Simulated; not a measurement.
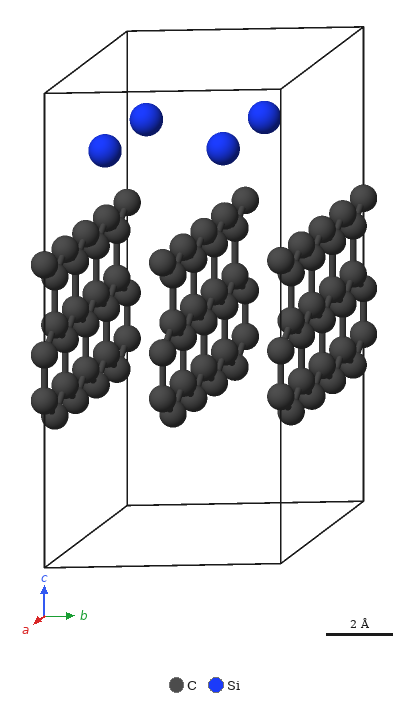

The input geometry (ball-and-stick view of the 2 × 2 repeat of the cell, with the vacuum cut short, seen slightly off an axis). An atom can appear more than once, as a periodic image.

**SiC₁₂: single-point calculation (part 1 of 4)**

The run: single-point calculation of SiC₁₂ (slab, 13 atoms in the cell). Method and program: DFT PBE+D3(BJ), scalar-relativistic, plane waves, PAW, PAW set soft_1, spin-polarised.

The structure derives from an entry of the Crystallography Open Database. Figures and captions count atoms from 1; the log counts them from 0 in places.

Output
```
Engine: dft, x86_64-unknown-linux-gnu
Pseudopotentials: kind: paw
Pseudopotential: C, paw, valence charge 4, recommended cutoff 420 eV (normal), [file]
Pseudopotential: Si, paw, valence charge 4, recommended cutoff 420 eV (normal), [file]
Functional definition: PBE
  parameter kappa = 0.804
  parameter beta = 0.06672455060314922
  exchange = pbe_x(kappa = kappa, mu = beta*pi^2/3)
  correlation = pbe_c(beta = beta)
Crystal: 13 atoms, lattice volume = 373.908 Å³
Basis set: ecut = 420 eV, 7259 PW (Γ), exchange–correlation on 72×50×300 points (8 copies of the dense FFT grid, shifted against one another)
Bands: 40, of which v1, the nominal top of the filled ones, is band 26 counted from 1 (25 counted from 0)
Symmetry: 1 space group operations
k-points: 26 of 48 (time reversal used)
Non-local potential: C, projectors of the file, l = 0: 2, l = 1: 2, l = 2: 1
Non-local potential: Si, projectors of the file, l = 0: 2, l = 1: 2, l = 2: 1
PAW form: soft (Blöchl's): semilocal exchange-correlation on the pseudo side does not see the compensation charge
PAW one-centre angular grid: C, 110 points (default); XC on 64 Gauss nodes
PAW one-centre angular grid: Si, 110 points (default); XC on 64 Gauss nodes
Starting moments: Σ|m| = 2 μB on 1 of 13 sites
Initial wavefunctions: pseudopotential atomic-orbital guess
Functional: x = pbe(κ = 0.804, μ = 0.2195149727645171), c = pbe(β = 0.06672455060314922)
```

The PBE+D3(BJ) single point behind this (13 atoms in its input) took 2.3 min (wall time) on 2 threads of Intel Xeon Platinum 8488C (Sapphire Rapids), with a peak memory of 0.93 GiB. The command was `dft run input.yaml --threads 2 --pin off --max-ram 6144MiB --backend cpu --events-out ev --progress --plain --runs-dir out`. The host was shared with other jobs. The program was a development build.
